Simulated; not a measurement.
# C3H10BClO: one molecule under many settings

How do the results and run time of C3H10BClO respond when the settings are drawn wide?

The runs use an electronic-structure code, Gaussian basis; the settings change from run to run.

## 1. The geometry

An earlier PBE0-D4 in a triple-zeta def2 set relaxation fixed the geometry.

SMILES `C[OH+][B-](C)(C)Cl`, 16 atoms, charge 0, spin multiplicity 1.

Atoms are counted from 1 here; the program's logs count them from 0.

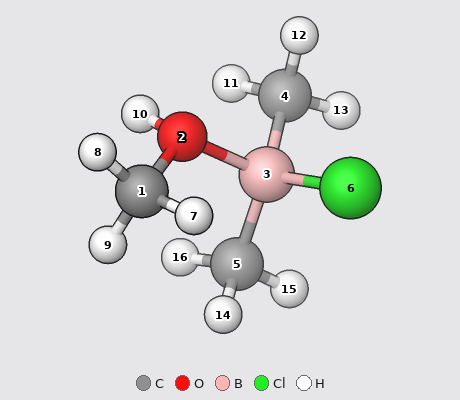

The structure; carbon grey, oxygen red, boron pink, chlorine green, hydrogen white; atoms are numbered from 1 in the order of the file.

## 2. CAM-B3LYP/def2-TZVP

This run has atoms shaken by 0.08 Å, the search for lower states set to off.

The input, in.yaml:

```yaml
crystal:
  periodic: [false, false, false]
  atoms:
    - {symbol: C, position_ang: [-0.312510, 2.030250, -0.383850]}
    - {symbol: O, position_ang: [-0.341873, 0.661022, -0.754712]}
    - {symbol: B, position_ang: [0.478911, -0.589198, -0.102081]}
    - {symbol: C, position_ang: [0.194233, -1.759868, -0.758852]}
    - {symbol: C, position_ang: [0.077264, -0.531704, 1.406736]}
    - {symbol: Cl, position_ang: [2.283960, 0.079344, -0.204496]}
    - {symbol: H, position_ang: [0.735461, 2.330067, -0.406297]}
    - {symbol: H, position_ang: [-0.813858, 2.812519, -1.202337]}
    - {symbol: H, position_ang: [-0.863770, 2.142816, 0.546902]}
    - {symbol: H, position_ang: [-1.282682, 0.541306, -0.866365]}
    - {symbol: H, position_ang: [-0.962378, -1.943492, -0.814373]}
    - {symbol: H, position_ang: [0.336537, -1.810930, -1.877043]}
    - {symbol: H, position_ang: [0.542029, -2.673367, -0.274746]}
    - {symbol: H, position_ang: [0.373814, 0.694926, 2.009589]}
    - {symbol: H, position_ang: [0.686529, -1.245475, 2.021490]}
    - {symbol: H, position_ang: [-1.126749, -0.598920, 1.703033]}
basis:
  gaussian: {orbitals: def2-TZVP}
hamiltonian: {xc: {name: CAM-B3LYP}}
scf: {lower_state_search: off}
output: {forces: true}
```

Command:

```
> dft run in.yaml --threads 4 --pin off --events-out ev --progress --plain --max-ram 11315MiB
```

Standard output, cut to the lines that bear on the results:

```text
Functional definition: CAM-B3LYP
  name "CAM-B3LYP"
  cite "Yanai, Tew & Handy, Chem. Phys. Lett. 393, 51 (2004) doi:10.1016/j.cplett.2004.06.011"
  cite "Iikura, Tsuneda, Yanai & Hirao, J. Chem. Phys. 115, 3540 (2001) doi:10.1063/1.1383587"
  cite "Becke, Phys. Rev. A 38, 3098 (1988) doi:10.1103/PhysRevA.38.3098"
  cite "Lee, Yang & Parr, Phys. Rev. B 37, 785 (1988) doi:10.1103/PhysRevB.37.785"
  cite "Vosko, Wilk & Nusair, Can. J. Phys. 58, 1200 (1980) doi:10.1139/p80-159"
[...]
  # Exact exchange under (alpha + beta erf(omega r))/r, Becke's under what is left of 1/r.
[...]
1563 factors; their error is unknown
451 factors; integrals over basis functions are off by at most 1.6e-5 eV
[...]
mean field -18518.91770800 eV, -680.5576731958 hartree, gradient 2.3e-6 eV, S^2 0.000000; 0 other end points of the search recorded, 0 dependent functions left out
[...]
reference -18518.91786147 eV, -680.5576788358 hartree; 29, 29 occupied and 223, 223 virtual orbitals, 1563 factors
Total energy: -18518.91786147 eV, -680.5576788358 hartree
Atom 0 at    -0.312510     2.030250    -0.383850 Å, force    -0.108274     2.930142    -1.705704 eV/Å
Atom 1 at    -0.341873     0.661022    -0.754712 Å, force    -0.945589     0.889011    -1.570378 eV/Å
Atom 2 at     0.478911    -0.589198    -0.102081 Å, force     2.355437     6.684718     4.463412 eV/Å
Atom 3 at     0.194233    -1.759868    -0.758852 Å, force    -4.349655    -6.897607    -5.886897 eV/Å
Atom 4 at     0.077264    -0.531704     1.406736 Å, force    -1.500056     3.343607     4.360354 eV/Å
Atom 5 at     2.283960     0.079344    -0.204496 Å, force    -0.325082    -0.271717    -0.336017 eV/Å
Atom 6 at     0.735461     2.330067    -0.406297 Å, force    -0.199196    -0.079409     0.739608 eV/Å
Atom 7 at    -0.813858     2.812519    -1.202337 Å, force     0.940773    -2.617621     1.724439 eV/Å
Atom 8 at    -0.863770     2.142816     0.546902 Å, force     0.493841     0.274106     0.156479 eV/Å
Atom 9 at    -1.282682     0.541306    -0.866365 Å, force    -0.439194    -1.233657    -0.242820 eV/Å
Atom 10 at    -0.962378    -1.943492    -0.814373 Å, force     1.546006     0.345722     0.654112 eV/Å
Atom 11 at     0.336537    -1.810930    -1.877043 Å, force     0.764179    -0.022079     1.056789 eV/Å
Atom 12 at     0.542029    -2.673367    -0.274746 Å, force     0.299448     0.154719    -0.196020 eV/Å
Atom 13 at     0.373814     0.694926     2.009589 Å, force    -0.758382    -3.792517    -1.929093 eV/Å
Atom 14 at     0.686529    -1.245475     2.021490 Å, force    -0.876352     0.562497    -0.395275 eV/Å
Atom 15 at    -1.126749    -0.598920     1.703033 Å, force     3.102096    -0.269914    -0.892987 eV/Å
Dipole moment:    -1.049407     0.445204    -0.254256 e Å
Checks for a lower state left out: stability, starts, cluster_reference, orbital_swaps, neighbouring_geometries, increment
```

Wall time 3 s (4 threads of Intel Xeon 6975P-C, shared host); peak memory 0.92 GiB.

Largest force 10.057 eV/Å, dipole 5.61 D.

## 3. SVWN5/ANO-RCC-VTZP

Set apart from the defaults: atoms shaken by 0.08 Å, relativity set to none.

The input, in.yaml:

```yaml
crystal:
  periodic: [false, false, false]
  atoms:
    - {symbol: C, position_ang: [-0.336908, 1.999663, -0.475700]}
    - {symbol: O, position_ang: [-0.417761, 0.650819, -0.823027]}
    - {symbol: B, position_ang: [0.436178, -0.432854, -0.134658]}
    - {symbol: C, position_ang: [-0.007754, -1.778344, -0.712310]}
    - {symbol: C, position_ang: [0.037555, -0.372330, 1.461268]}
    - {symbol: Cl, position_ang: [2.195218, -0.110176, -0.330730]}
    - {symbol: H, position_ang: [0.655238, 2.259047, -0.220013]}
    - {symbol: H, position_ang: [-0.634472, 2.645792, -1.149890]}
    - {symbol: H, position_ang: [-0.980223, 2.218800, 0.649443]}
    - {symbol: H, position_ang: [-1.355327, 0.395298, -0.936411]}
    - {symbol: H, position_ang: [-1.030348, -2.066157, -0.685866]}
    - {symbol: H, position_ang: [0.367351, -1.757217, -1.764976]}
    - {symbol: H, position_ang: [0.669469, -2.691193, -0.391948]}
    - {symbol: H, position_ang: [0.340565, 0.521988, 2.086948]}
    - {symbol: H, position_ang: [0.568333, -1.110747, 2.081166]}
    - {symbol: H, position_ang: [-0.891247, -0.444520, 1.608100]}
basis:
  gaussian: {orbitals: ANO-RCC-VTZP}
hamiltonian: {xc: {name: SVWN5}, pseudopotentials: {relativity: none}}
```

Launched as before.

Standard output:

```text
Functional definition: SVWN5
  name "SVWN5"
  cite "Dirac, Proc. Camb. Phil. Soc. 26, 376 (1930) doi:10.1017/S0305004100016108"
  cite "Slater, Phys. Rev. 81, 385 (1951) doi:10.1103/PhysRev.81.385"
  cite "Vosko, Wilk & Nusair, Can. J. Phys. 58, 1200 (1980) doi:10.1139/p80-159"
  exchange = slater_x
  correlation = vwn5_c
2044 factors; their error is unknown
mean field evaluation 1: about -18393.7393 eV, gradient 1.0e2 eV
mean field evaluation 2: about -18296.4484 eV, gradient 1.9e2 eV
mean field evaluation 4: about -18417.5601 eV, gradient 1.6e1 eV
mean field evaluation 8: about -18418.2224 eV, gradient 1.9e-1 eV
mean field evaluation 16: about -18418.1767 eV, gradient 6.9e-4 eV
mean field -18418.17670171 eV, -676.8555094994 hartree, gradient 2.5e-5 eV, S^2 0.000000; 0 other end points of the search recorded, 0 dependent functions left out
reference -18418.17678155 eV, -676.8555124335 hartree; 29, 29 occupied and 295, 295 virtual orbitals, 2044 factors
WARN: the results are in doubt because the basis set is contracted for relativity, which is off
Total energy: -18418.17678155 eV, -676.8555124335 hartree
In doubt: the basis set is contracted for relativity, which is off
```

Run time: 2.5 s. Hardware: 4 threads of Intel Xeon 6975P-C, shared host.

## 4. r2SCANh/def2-TZVPD

Options: coordinates scaled by 1.12, a point charge of -1.00 e beside it, D3(BJ) with three-body dispersion, high accuracy.

The input, in.yaml:

```yaml
crystal:
  periodic: [false, false, false]
  atoms:
    - {symbol: C, position_ang: [-0.388816, 2.294679, -0.462731]}
    - {symbol: O, position_ang: [-0.411083, 0.767552, -0.961994]}
    - {symbol: B, position_ang: [0.563092, -0.553396, -0.010457]}
    - {symbol: C, position_ang: [0.121796, -2.035097, -0.893075]}
    - {symbol: C, position_ang: [0.084822, -0.421564, 1.701574]}
    - {symbol: Cl, position_ang: [2.518145, 0.057918, -0.345379]}
    - {symbol: H, position_ang: [0.787054, 2.582923, -0.334280]}
    - {symbol: H, position_ang: [-0.904168, 2.992690, -1.320726]}
    - {symbol: H, position_ang: [-0.970055, 2.410806, 0.604900]}
    - {symbol: H, position_ang: [-1.424464, 0.410995, -1.068555]}
    - {symbol: H, position_ang: [-1.072859, -2.310146, -0.792616]}
    - {symbol: H, position_ang: [0.407141, -1.982190, -2.082655]}
    - {symbol: H, position_ang: [0.730823, -2.985743, -0.418741]}
    - {symbol: H, position_ang: [0.387280, 0.644980, 2.222477]}
    - {symbol: H, position_ang: [0.663543, -1.293018, 2.339305]}
    - {symbol: H, position_ang: [-1.118010, -0.606814, 1.872457]}
basis:
  gaussian: {orbitals: def2-TZVPD, point_charges: [{charge: -1.00, position_ang: [5.740, -0.341, 0.967]}]}
hamiltonian: {xc: {name: r2SCANh}, dispersion: d3bjatm}
accuracy: high
output: {forces: true}
```

The command is unchanged.

Standard output, cut to the lines that bear on the results:

```text
Functional definition: r2SCANh
  name "r2SCANh"
  cite "Bursch, Neugebauer, Ehlert & Grimme, J. Chem. Phys. 156, 134105 (2022) doi:10.1063/5.0086040"
  cite "Furness, Kaplan, Ning, Perdew & Sun, J. Phys. Chem. Lett. 11, 8208 (2020) doi:10.1021/acs.jpclett.0c02405"
  cite "Furness, Kaplan, Ning, Perdew & Sun, J. Phys. Chem. Lett. 11, 9248 (2020) doi:10.1021/acs.jpclett.0c03077"
  parent r2scan
[...]
5504 factors; integrals over basis functions are off by at most 7.5e-9 eV
[...]
mean field -18515.42611214 eV, -680.4293594146 hartree, gradient 4.4e-8 eV, S^2 0.000000; 0 other end points of the search recorded, 0 dependent functions left out
[...]
reference -18515.42611382 eV, -680.4293594764 hartree; 29, 29 occupied and 295, 295 virtual orbitals, 5504 factors
Total energy: -18515.53202238 eV, -680.4332515441 hartree
[...]
Atom 6 at     0.787054     2.582923    -0.334280 Å, force    -3.071144    -1.148723    -0.414826 eV/Å
Atom 7 at    -0.904168     2.992690    -1.320726 Å, force     1.294091    -2.060549     2.155527 eV/Å
Atom 8 at    -0.970055     2.410806     0.604900 Å, force     1.488567    -0.542007    -2.846942 eV/Å
Atom 9 at    -1.424464     0.410995    -1.068555 Å, force     3.658211     1.531021     0.614217 eV/Å
Atom 10 at    -1.072859    -2.310146    -0.792616 Å, force     2.915826     0.708306    -0.252445 eV/Å
Atom 11 at     0.407141    -1.982190    -2.082655 Å, force    -0.727195    -0.099177     3.072011 eV/Å
Atom 12 at     0.730823    -2.985743    -0.418741 Å, force    -1.504655     2.518762    -1.167312 eV/Å
Atom 13 at     0.387280     0.644980     2.222477 Å, force    -0.747188    -2.728035    -1.397261 eV/Å
Atom 14 at     0.663543    -1.293018     2.339305 Å, force    -1.424106     2.236888    -1.702321 eV/Å
Atom 15 at    -1.118010    -0.606814     1.872457 Å, force     2.940233     0.477757    -0.462247 eV/Å
Dipole moment:    -0.531061     0.563048     0.003900 e Å
```

Run time: 26 s. Hardware: 4 threads of Intel Xeon 6975P-C, shared host; peak memory 3.8 GiB.

Largest force 4.013 eV/Å, dipole 3.72 D.

## 5. revPBE0/cc-pVTZ

Set apart from the defaults: D3(BJ) with three-body dispersion, the search for lower states set to light.

The input, in.yaml:

```yaml
crystal:
  periodic: [false, false, false]
  atoms:
    - {symbol: C, position_ang: [-0.347157, 2.048821, -0.413153]}
    - {symbol: O, position_ang: [-0.367039, 0.685314, -0.858923]}
    - {symbol: B, position_ang: [0.502761, -0.494103, -0.009337]}
    - {symbol: C, position_ang: [0.108746, -1.817051, -0.797388]}
    - {symbol: C, position_ang: [0.075734, -0.376396, 1.519262]}
    - {symbol: Cl, position_ang: [2.248344, 0.051712, -0.308374]}
    - {symbol: H, position_ang: [0.702727, 2.306181, -0.298464]}
    - {symbol: H, position_ang: [-0.807293, 2.672045, -1.179220]}
    - {symbol: H, position_ang: [-0.866121, 2.152505, 0.540089]}
    - {symbol: H, position_ang: [-1.271843, 0.366960, -0.954067]}
    - {symbol: H, position_ang: [-0.957910, -2.062630, -0.707693]}
    - {symbol: H, position_ang: [0.363519, -1.769812, -1.859514]}
    - {symbol: H, position_ang: [0.652521, -2.665842, -0.373876]}
    - {symbol: H, position_ang: [0.345785, 0.575875, 1.984354]}
    - {symbol: H, position_ang: [0.592449, -1.154480, 2.088665]}
    - {symbol: H, position_ang: [-0.998223, -0.541799, 1.671836]}
basis:
  gaussian: {orbitals: cc-pVTZ}
hamiltonian: {xc: {name: revPBE0}, dispersion: d3bjatm}
scf: {lower_state_search: light}
```

Same command.

Standard output, cut to the lines that bear on the results:

```text
Functional definition: revPBE0
  name "revPBE0"
  cite "Zhang & Yang, Phys. Rev. Lett. 80, 890 (1998) doi:10.1103/PhysRevLett.80.890"
  cite "Adamo & Barone, J. Chem. Phys. 110, 6158 (1999) doi:10.1063/1.478522"
  cite "Perdew, Burke & Ernzerhof, Phys. Rev. Lett. 77, 3865 (1996) doi:10.1103/PhysRevLett.77.3865"
[...]
1797 factors; their error is unknown
[...]
mean field -18519.87837745 eV, -680.5929771467 hartree, gradient 7.9e-5 eV, S^2 0.000000; 0 other end points of the search recorded, 0 dependent functions left out
reference -18519.87841932 eV, -680.5929786854 hartree; 29, 29 occupied and 295, 295 virtual orbitals, 1797 factors
Total energy: -18520.67581695 eV, -680.6222825078 hartree
```

Wall time 2.4 s (4 threads of Intel Xeon 6975P-C, shared host); peak memory 0.84 GiB.

[end of part 1 of 2]
